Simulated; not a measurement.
# Phonons of Ca

Ca (space group P6₃/mmc, No. 194), a = 3.848 Å and c = 6.356 Å. The phonons were computed with PBEsol by linear response on a 3 × 3 × 2 mesh of wavevectors (a plane-wave cutoff of 420 eV and 12 × 12 × 6 k-points), at the computed lattice constants. The density of states is smoothed a little.

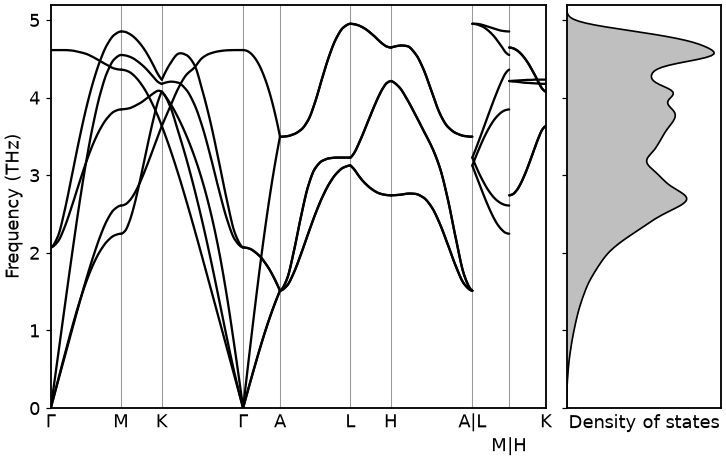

The highest frequency on these lines is 4.95 THz, at L. Next to Γ, towards M, the slopes of the three acoustic branches are 2.2, 2.3 and 4.4 km/s; these are the speeds of sound in that direction. Along Γ–A, for example, the two lowest branches coincide: they are the transverse acoustic pair, which reaches 1.51 THz at A. With these modes the heat capacity at 300 K is 97 % of the Dulong–Petit value.

This is not the usual form of Ca, which has the space group Fm3̄m.

The run (DFPT phonons and electron-phonon coupling, PBEsol, Ca, 2 atoms, k-mesh 12×12×6, cutoff 420 eV, q-mesh 3×3×2, dense mesh 18×18×8) took 4.6 min on 4 threads of Arm Neoverse V2, shared host.
